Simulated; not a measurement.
Run report: GaP, single-point calculation

GaP (16 atoms in the cell), computed with DFT PBE, scalar-relativistic, plane waves, PAW, no spin polarisation.

The structure derives from an entry of the Crystallography Open Database. It belongs to a series of runs on one base structure; here: last frame at 2200 K on a finer mesh. Figures and captions count atoms from 1; the log counts them from 0 in places.

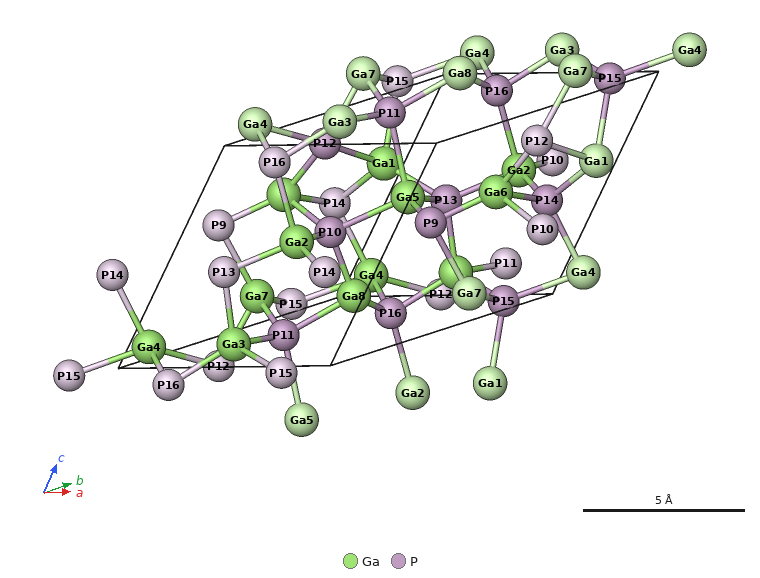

Figure 1. The structure (ball-and-stick view of the cell of the calculation, set on other vectors, seen at an oblique angle; neighbours outside the cell are drawn fainter; atoms are numbered from 1 in the order of the input).

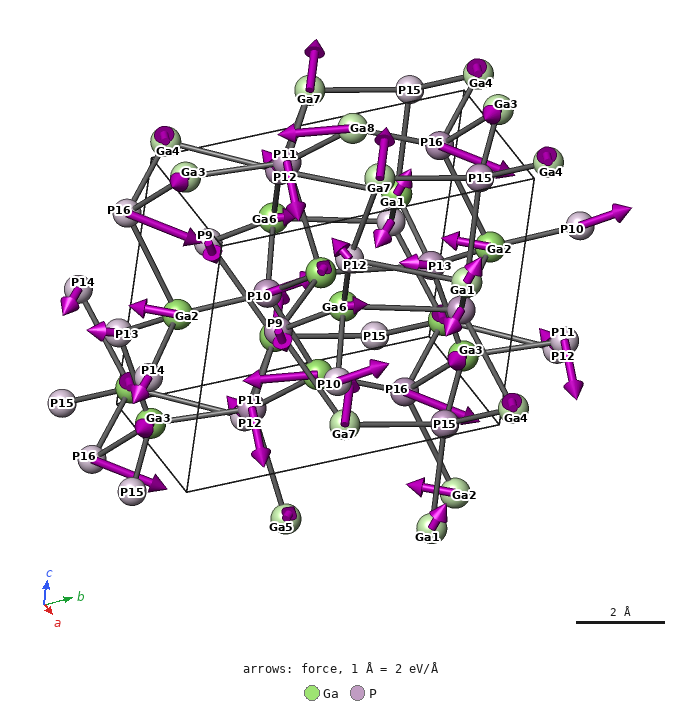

Figure 2. Forces on the atoms as pink arrows (ball-and-stick view of the cell of the calculation, set on other vectors, seen slightly off an axis; neighbours outside the cell are drawn fainter; atoms are numbered from 1 in the order of the input). The largest act on P16 (3.74 eV/Å); Ga8 (3.48 eV/Å); P11 (3.18 eV/Å); Ga7 (2.98 eV/Å), among others. The geometry is not a stationary point of this energy.

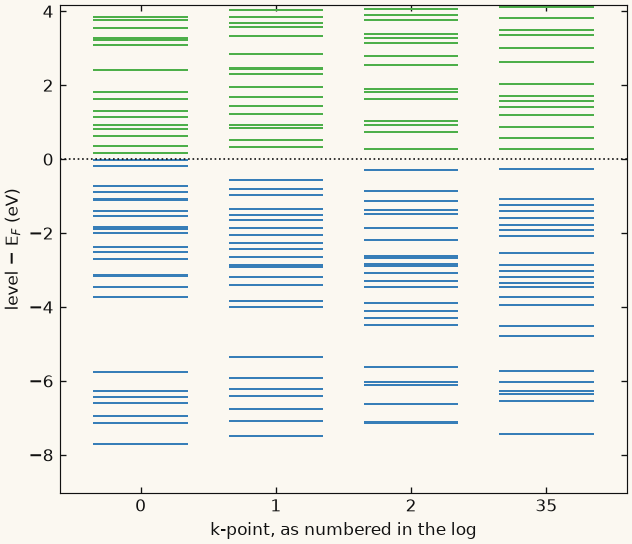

Figure 3. Kohn–Sham levels near the Fermi level (dotted) at the few k-points that the log prints; levels within 0.02 eV of each other stand side by side. The system is metallic on the full mesh.

The input that produced these results follows, with the program's output.

Input file
```yaml
crystal:
  lattice:
    - [-5.6130436555, 0.0, 5.6130436555]
    - [-5.6130436555, -5.6130436555, 0.0]
    - [0.0, -5.6130436555, 5.6130436555]
  atoms:
    - { symbol: Ga, position: [0.8042882908, 0.4547995435, 0.6610561342] }
    - { symbol: Ga, position: [0.0090895233, 0.8800480164, 0.5590551929] }
    - { symbol: Ga, position: [0.9829611631, 0.4006872262, 0.1081644168] }
    - { symbol: Ga, position: [0.0168421989, 0.8107537828, 0.0901910933] }
    - { symbol: Ga, position: [0.4548025392, 0.3489553022, 0.6163000192] }
    - { symbol: Ga, position: [0.427455282, 0.9189081465, 0.6424034109] }
    - { symbol: Ga, position: [0.4697305187, 0.2814391352, 0.1727525072] }
    - { symbol: Ga, position: [0.51585586, 0.8363191997, 0.1547975487] }
    - { symbol: P, position: [0.2448772197, 0.2563143991, 0.5648629552] }
    - { symbol: P, position: [0.3382508636, 0.7664116651, 0.498958182] }
    - { symbol: P, position: [0.3378627624, 0.2185085175, 0.0356873569] }
    - { symbol: P, position: [0.3961855936, 0.6040308536, 0.8815936337] }
    - { symbol: P, position: [0.8625303507, 0.2583201318, 0.4723930626] }
    - { symbol: P, position: [0.8483001482, 0.7844373125, 0.4703084425] }
    - { symbol: P, position: [0.8398526082, 0.2127419825, 0.0206188995] }
    - { symbol: P, position: [0.8280877691, 0.766482431, 0.9761392592] }
basis:
  ecutwfc: 420
kpoints:
  mp_grid: { grid: [4, 4, 4] }
hamiltonian:
  xc: pbe
scf:
  occupations: { method: fermi_dirac, width: 0.1896 }
output:
  forces: true
  stress: true
  eigenvalues: true
  populations: true
```

Run as:
```bash
dft run input.yaml --threads 4 --pin off --max-ram 9216MiB --backend cpu --events-out ev --progress --plain --runs-dir out
```

Output
```
band count auto-derived: 92 (N_el = 144.0; filled up to band 72; 88 by the electrons, moments and atoms)
Engine: dft, x86_64-unknown-linux-gnu
Pseudopotentials: kind: paw
Pseudopotential: Ga, paw, valence charge 13, recommended cutoff 420 eV (normal), Ga.paw
Pseudopotential: P, paw, valence charge 5, recommended cutoff 420 eV (normal), P.paw
Functional definition: PBE
  parameter kappa = 0.804
  parameter beta = 0.06672455060314922
  exchange = pbe_x(kappa = kappa, mu = beta*pi^2/3)
  correlation = pbe_c(beta = beta)
Crystal: 16 atoms, lattice volume = 353.692 Å³
Basis set: ecut = 420 eV, 6855 PW (Γ), exchange–correlation on 108×108×108 points (8 copies of the dense FFT grid, shifted against one another)
Bands: 92, of which v1, the nominal top of the filled ones, is band 72 counted from 1 (71 counted from 0)
Symmetry: 1 space group operations
Space group: P1 (ITA 1), of the structure as read, at distance tolerance 7.1e-5 Å
k-points: 36 of 64 (time reversal used)
Non-local potential: Ga, projectors of the file, l = 0: 2, l = 1: 2, l = 2: 3, l = 3: 1
Non-local potential: P, projectors of the file, l = 0: 2, l = 1: 2, l = 2: 2
PAW form: soft (Blöchl's): semilocal exchange-correlation on the pseudo side does not see the compensation charge
PAW one-centre angular grid: Ga, 590 points (default); XC on 64 Gauss nodes
PAW one-centre angular grid: P, 110 points (default); XC on 64 Gauss nodes
Initial density: superposition of atomic densities (neutral atoms: chi_scale 0, normalization atom), corrected by the library's trained network
Initial wavefunctions: pseudopotential atomic-orbital guess
Functional: x = pbe(κ = 0.804, μ = 0.2195149727645171), c = pbe(β = 0.06672455060314922)
SCF iter   1: F=—  HF=-36309.205919 eV  |F-HF|=—  |Δ(HF+E_count)|=         —  Δρ=2.52e-3  dr2=5.29e-2  ethr=1.77e-3  ⟨swp⟩=7.9  Hψ=14036  notcnv=0
preconditioner: auto → LDOS  [metal: Δε(μ)=0.030 eV  Ē_g=13.686 eV  σ=0.190 eV  W_gap=0.04  n_scr=64 (ndim 8)  ℏωp=23.7 eV  f_vac=0.017  D(μ)=2.69/eV (n_scr^D=14)  β→1.0]
SCF iter   2: F=—  HF=-36309.208702 eV  |F-HF|=—  |Δ(HF+E_count)|=   2.78e-3  Δρ=1.73e-3  dr2=4.13e-2  ethr=3.67e-5  ⟨swp⟩=3.0  Hψ=6756  notcnv=0
SCF iter   3: F=—  HF=-36309.199770 eV  |F-HF|=—  |Δ(HF+E_count)|=   8.93e-3  Δρ=4.75e-4  dr2=3.08e-3  ethr=2.87e-5  ⟨swp⟩=2.0  Hψ=5996  notcnv=0
SCF iter   4: F=—  HF=-36309.199119 eV  |F-HF|=—  |Δ(HF+E_count)|=   6.51e-4  Δρ=1.31e-4  dr2=1.29e-4  ethr=2.14e-6  ⟨swp⟩=3.0  Hψ=6612  notcnv=0
SCF iter   5: F=—  HF=-36309.199122 eV  |F-HF|=—  |Δ(HF+E_count)|=   3.48e-6  Δρ=4.03e-5  dr2=8.98e-6  ethr=8.97e-8  ⟨swp⟩=3.1  Hψ=5373  notcnv=0
SCF iter   6: F=—  HF=-36309.199086 eV  |F-HF|=—  |Δ(HF+E_count)|=   3.58e-5  Δρ=1.52e-5  dr2=1.11e-6  ethr=6.24e-9  ⟨swp⟩=2.1  Hψ=6249  notcnv=0
SCF iter   7: F=-36309.199087 eV  HF=-36309.199087 eV  |F-HF|=1.08e-7  |Δ(HF+E_count)|=   4.48e-7  Δρ=5.02e-6  dr2=9.39e-8  ethr=6.94e-11  ⟨swp⟩=7.2  Hψ=16255  notcnv=0
SCF 1 converged in 7 iterations: F = -36309.199087 eV  dr2 = 9.39e-8
  greatest PAW one-centre occupation: 0.995 electrons in one spin orbital (limit 2), on the Ga atom at site 4 (counted from 0), in its partial waves of l = 2
SCF converged after 7 iterations
Free energy (F): -36309.199087 eV
Harris-Foulkes:  -36309.199087 eV  (|F-HF|=1.08e-7)
Internal energy: -36308.848280 eV  (E = F + TS)
E sigma→0 (E₀):  -36309.023683 eV
Entropy (-TS):   -0.350807 eV (-21.925 meV/atom)
Fermi energy:    6.634853 eV
--- Per-component energies (eV) ---
  E_band       = -600.689882
  E_kinetic    = 1471.237039
  E_local      = -18289.146360  (includes V_loc(G=0)·N_el)
  E_nonlocal   = 3665.888717
  E_hartree    = 8416.017392
  E_xc         = -1036.778799
  E_vxc        = -938.966784  (∫ρ·V_xc dr)
  E_paw        = -20460.485205  (= ΣΔE_a)
  E_vpaw       = -3341.729950  (= ΣTr[D̂ρ^β])
  E_aug_tail   = -0.000894  (compensation charges beyond the density's cutoff)
  E_ewald      = -10075.580169
  E_smearing   = -0.350807  (= −TS)
  E_closure    = -0.000000  (closes the sum)
  Σ components = -36309.199087   (vs F -36309.199087, Δ=0.00e0)
--- Forces (eV/Å), atoms counted from 1 ---
  atom   1  Ga     0.34931914     0.04859228     1.40026751
  atom   2  Ga     0.79653812    -1.95586178    -0.97374321
  atom   3  Ga     1.36475156     0.41531053    -0.60394756
  atom   4  Ga    -0.88787991    -1.06506434     0.37303583
  atom   5  Ga    -0.59827361    -0.33095873     0.62804432
  atom   6  Ga    -0.57552533     0.70816297     0.71153078
  atom   7  Ga    -1.27965699    -1.87441547     1.92792356
  atom   8  Ga     1.62356814    -2.18233708    -2.17156068
  atom   9  P     -1.33825580     0.31374305    -0.68828818
  atom  10  P      0.01144048     1.68021829     2.12665628
  atom  11  P      0.62771900     2.56466587    -1.76729966
  atom  12  P      0.23495452    -1.27936672     0.29909935
  atom  13  P      1.15687370    -0.87270078    -0.68064617
  atom  14  P      0.99982093     0.62558629    -1.30153390
  atom  15  P     -0.60853262     0.07549013    -0.09512968
  atom  16  P     -1.87684624     3.12891501     0.81558199
  max |Σ_I F_I| component: 2.04e-5 eV/Å
--- Stress (GPa, compression-positive) ---
        0.886026       0.892543      -1.907468
        0.892543      -2.461389      -0.614394
       -1.907468      -0.614394       1.307134
  P = ⅓ Tr σ = -0.0894 GPa (-0.894 kbar)
--- Band table (eV; the first three rows and the last of 36) ---
  k-point 0: bands = ["-9.0991", "-8.9680", "-8.8863", "-8.8727", "-8.8448", "-8.8276", "-8.8250", "-8.7866", "-8.7547", "-8.7305", "-8.5854", "-8.5718", "-8.5618", "-8.5412", "-8.4849", "-8.4749", "-8.4690", "-8.4645", "-8.4544", "-8.4454", "-8.4177", "-8.4064", "-8.3980", "-8.3954", "-8.3867", "-8.3819", "-8.3766", "-8.3693", "-8.3665", "-8.3615", "-8.3443", "-8.3364", "-8.3331", "-8.3222", "-8.3124", "-8.3066", "-8.2922", "-8.2821", "-8.2779", "-8.2576", "-6.0936", "-4.5416", "-4.4262", "-4.1723", "-3.7915", "-3.6305", "-3.2469", "-2.9451", "-1.0734", "-0.5150", "-0.3202", "0.0443", "0.2133", "0.3671", "0.8842", "2.9116", "3.1827", "3.4647", "3.5119", "3.9340", "4.1179", "4.2696", "4.6366", "4.7483", "4.7883", "5.0965", "5.2411", "5.5351", "5.5593", "5.7393", "5.9167", "6.4378", "6.6086", "6.8049", "6.9850", "7.2691", "7.4575", "7.5490", "7.7763", "7.9449", "8.2534", "8.4509", "9.0542", "9.7361", "9.8545", "9.9134", "10.1764", "10.3895", "10.4826", "10.9458", "11.1960", "11.2140"]
  k-point 1: bands = ["-9.0992", "-8.9646", "-8.8865", "-8.8726", "-8.8449", "-8.8273", "-8.8250", "-8.7884", "-8.7544", "-8.7306", "-8.5852", "-8.5702", "-8.5620", "-8.5405", "-8.4850", "-8.4738", "-8.4686", "-8.4639", "-8.4540", "-8.4452", "-8.4156", "-8.4064", "-8.3990", "-8.3958", "-8.3886", "-8.3838", "-8.3783", "-8.3686", "-8.3662", "-8.3618", "-8.3454", "-8.3372", "-8.3318", "-8.3228", "-8.3112", "-8.3076", "-8.2921", "-8.2826", "-8.2788", "-8.2576", "-5.9371", "-4.8778", "-4.4773", "-4.1474", "-3.7479", "-3.6908", "-3.2336", "-3.0157", "-0.8550", "-0.4522", "-0.1356", "0.2206", "0.4217", "0.7058", "1.2904", "2.6342", "2.7953", "3.2416", "3.4376", "3.7113", "3.7677", "3.9746", "4.2148", "4.3572", "4.5906", "4.7803", "4.9910", "5.1123", "5.2983", "5.6584", "5.8271", "6.0729", "6.9622", "7.1655", "7.4712", "7.5564", "7.8536", "8.0802", "8.3273", "8.5830", "8.9337", "9.0653", "9.1071", "9.4860", "9.9739", "10.2217", "10.3113", "10.4834", "10.6806", "10.8825", "11.2066", "11.5062"]
  k-point 2: bands = ["-9.0994", "-8.9612", "-8.8866", "-8.8725", "-8.8451", "-8.8271", "-8.8248", "-8.7902", "-8.7542", "-8.7307", "-8.5849", "-8.5687", "-8.5620", "-8.5398", "-8.4851", "-8.4714", "-8.4686", "-8.4651", "-8.4523", "-8.4452", "-8.4130", "-8.4070", "-8.4000", "-8.3961", "-8.3904", "-8.3837", "-8.3820", "-8.3690", "-8.3654", "-8.3616", "-8.3472", "-8.3370", "-8.3308", "-8.3231", "-8.3102", "-8.3085", "-8.2919", "-8.2830", "-8.2798", "-8.2577", "-5.5293", "-5.4533", "-4.4726", "-4.1224", "-3.8202", "-3.6692", "-3.2788", "-3.0425", "-0.5030", "-0.4767", "0.0142", "0.5268", "0.6101", "1.0000", "2.1507", "2.3282", "2.5298", "2.7439", "3.1806", "3.3331", "3.5418", "3.7450", "3.8076", "3.9714", "4.0228", "4.4384", "4.7841", "5.1377", "5.2478", "5.5160", "5.7661", "6.3331", "6.9185", "7.3702", "7.5489", "7.6559", "8.2560", "8.4618", "8.5288", "9.1868", "9.4301", "9.7776", "9.9151", "10.0148", "10.3944", "10.5330", "10.7003", "10.9262", "10.9561", "11.2075", "11.4068", "11.5088"]
  k-point 35: bands = ["-9.0989", "-8.9671", "-8.8860", "-8.8726", "-8.8441", "-8.8275", "-8.8249", "-8.7864", "-8.7543", "-8.7306", "-8.5841", "-8.5691", "-8.5613", "-8.5386", "-8.4842", "-8.4753", "-8.4691", "-8.4596", "-8.4553", "-8.4450", "-8.4172", "-8.4064", "-8.3965", "-8.3941", "-8.3868", "-8.3825", "-8.3816", "-8.3751", "-8.3659", "-8.3629", "-8.3433", "-8.3365", "-8.3309", "-8.3240", "-8.3125", "-8.3085", "-8.2966", "-8.2817", "-8.2780", "-8.2580", "-5.8407", "-4.8396", "-4.4741", "-4.2627", "-3.9259", "-3.7147", "-3.3373", "-3.1294", "-0.7907", "0.0980", "0.2718", "0.3573", "0.6200", "0.9116", "1.8613", "2.1160", "2.7018", "2.8970", "3.1802", "3.2730", "3.4491", "3.6128", "3.7708", "4.1088", "4.5492", "4.7060", "4.8452", "5.0459", "5.2369", "5.3972", "5.5463", "6.3680", "6.9118", "7.2035", "7.5097", "7.8197", "8.0580", "8.2209", "8.3387", "8.6669", "9.2599", "9.6362", "9.9803", "10.1257", "10.4573", "10.7634", "10.8227", "10.9946", "11.1890", "11.5715", "11.6371", "11.8194"]
--- Löwdin populations: 16 sites ---
  site symbol       q [e]
     0     Ga     12.9415
     1     Ga     12.8937
     2     Ga     12.9210
     3     Ga     12.9343
     4     Ga     12.8864
     5     Ga     12.9378
     6     Ga     12.9711
     7     Ga     12.8917
     8      P      5.0317
     9      P      4.9814
    10      P      4.9845
    11      P      5.0420
    12      P      5.0167
    13      P      5.0259
    14      P      5.0441
    15      P      4.9799
  spilling = 0.003586 (of n_electrons = 144.000000)
```

File populations.tsv
```
# site	symbol	l	j	q
# orbitals = lowdin
# n_electrons = 144.000000
# spilling = 0.003586
0	Ga	0_4S	-	1.204146
0	Ga	1_4P	-	1.748439
0	Ga	2_3D	-	9.988964
1	Ga	0_4S	-	1.095449
1	Ga	1_4P	-	1.816334
1	Ga	2_3D	-	9.981907
2	Ga	0_4S	-	1.133028
2	Ga	1_4P	-	1.801209
2	Ga	2_3D	-	9.986813
3	Ga	0_4S	-	1.254345
3	Ga	1_4P	-	1.689656
3	Ga	2_3D	-	9.990260
4	Ga	0_4S	-	1.279646
4	Ga	1_4P	-	1.614210
4	Ga	2_3D	-	9.992516
5	Ga	0_4S	-	1.172350
5	Ga	1_4P	-	1.781312
5	Ga	2_3D	-	9.984100
6	Ga	0_4S	-	1.161610
6	Ga	1_4P	-	1.825634
6	Ga	2_3D	-	9.983874
7	Ga	0_4S	-	1.163610
7	Ga	1_4P	-	1.749071
7	Ga	2_3D	-	9.979062
8	P	0_3S	-	1.512449
8	P	1_3P	-	3.519245
9	P	0_3S	-	1.393301
9	P	1_3P	-	3.588112
10	P	0_3S	-	1.393813
10	P	1_3P	-	3.590646
11	P	0_3S	-	1.552221
11	P	1_3P	-	3.489756
12	P	0_3S	-	1.423947
12	P	1_3P	-	3.592714
13	P	0_3S	-	1.426021
13	P	1_3P	-	3.599914
14	P	0_3S	-	1.525069
14	P	1_3P	-	3.518986
15	P	0_3S	-	1.347154
15	P	1_3P	-	3.632787
```

Summary

- outcome: converged
- space group (tolerance 0.01 Å): P1 (1)
- electrons treated: 144
- free energy: −36309.1991 eV
- Fermi energy: 6.635 eV
- gap on the k-point mesh: none (metallic)
- pressure: −0.09 GPa
- largest force (length of the vector): 3.739 eV/Å
- hardware: 4 threads of Intel Xeon @ 2.70GHz, 189 GiB of memory available, shared host
- wall time: 47 s (CPU time 3 min)
- peak memory: 1.5 GiB
